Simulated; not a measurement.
# K3H3: single-point calculation

System: K3H3, multiplicity 3.
Method: UKS PBE-D4/def2-TZVP.

The geometry comes from this level: PBE-D4/def2-TZVP.

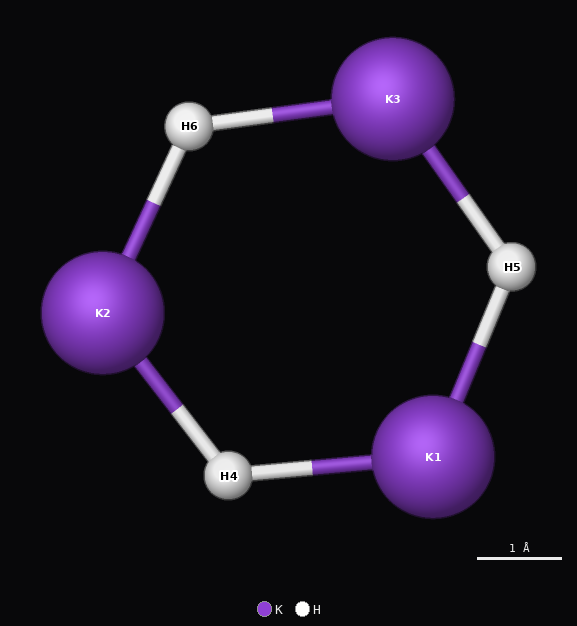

Fig. 1: The structure (ball-and-stick view, seen on its broad side; atoms are numbered from 1 in the order of the input). Sticks mark near contacts.

### Input
```yaml
crystal:
  periodic: [false, false, false]
  atoms:
    - {symbol: K, position_ang: [1.504828, 1.987730, 0.010632]}
    - {symbol: K, position_ang: [-2.475124, 0.308939, -0.060874]}
    - {symbol: K, position_ang: [0.968757, -2.296178, 0.049504]}
    - {symbol: H, position_ang: [-0.945923, 2.240733, -0.024522]}
    - {symbol: H, position_ang: [2.415744, -0.301435, 0.053864]}
    - {symbol: H, position_ang: [-1.468273, -1.939790, -0.028613]}
basis:
  gaussian: {orbitals: def2-TZVP, initial_orbitals: start.molden}
magnetization: {spin_polarized: true, initial_magnetization: 2}
hamiltonian: {xc: pbe, dispersion: d4}
scf: {omitted_lower_state_checks: [starts]}
output: {orbitals: {seedname: orbitals}}
```

Run on 4 threads of Arm Neoverse V2, 23 GiB of memory available, shared host.

Launch command:
```bash
dft run in.yaml --threads 4 --pin off --events-out ev --progress --plain --max-ram 3916MiB
```

### The program's output
```
Functional definition: PBE
  name "PBE"
  cite "Perdew, Burke & Ernzerhof, Phys. Rev. Lett. 77, 3865 (1996) doi:10.1103/PhysRevLett.77.3865"
  parent pbe
  parameter kappa = 0.804
  parameter beta = 0.06672455060314922
  exchange = pbe_x(kappa = kappa, mu = beta*pi^2/3)
  correlation = pbe_c(beta = beta)
these checks for a lower state are left out or cut short: starts
1107 factors; their error is unknown
mean field evaluation 1: about -49000.9116 eV, gradient 4.9e0 eV
mean field evaluation 2: about -49001.0064 eV, gradient 2.4e-1 eV
mean field evaluation 4: about -49000.9730 eV, gradient 1.3e-2 eV
mean field evaluation 8: about -49000.9730 eV, gradient 8.2e-5 eV
mean field evaluation 16: about -49000.9730 eV, gradient 1.2e-4 eV
mean field -49000.97303042 eV, -1800.7525448156 hartree, gradient 1.3e-6 eV, S^2 2.006200; 0 other end points of the search recorded, 0 dependent functions left out
reference -49000.97309321 eV, -1800.7525471228 hartree; 31, 29 occupied and 86, 88 virtual orbitals, 1107 factors
Total energy: -49001.15062561 eV, -1800.7590713183 hartree
Checks for a lower state left out: starts
```

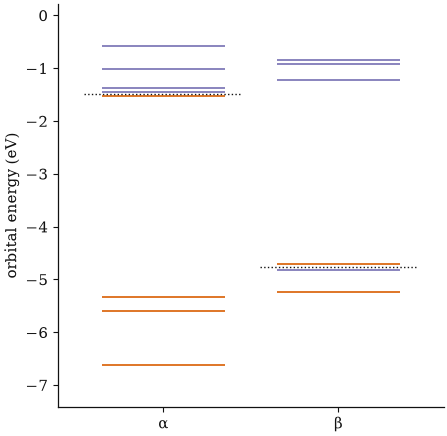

Fig. 2: Orbital energies near the frontier for α and β spins; the dotted line parts filled from empty levels, and levels within 0.02 eV of each other stand side by side. α: highest filled −1.53 eV, lowest empty −1.46 eV, 0.07 eV apart; β: highest filled −4.70 eV, lowest empty −4.81 eV, −0.11 eV apart.

### Key numbers

- outcome: converged
- total energy: −49001.1506 eV
- mean-field energy: −49000.9731 eV
- dispersion energy: −0.1775 eV
- ⟨S²⟩: 2.006
- SCF solution under orbital rotations: stable
- HOMO (either spin): −1.53 eV
- LUMO (either spin): −4.81 eV
- wall time: 6.5 s (CPU time 24 s)
- peak memory: 0.3 GiB
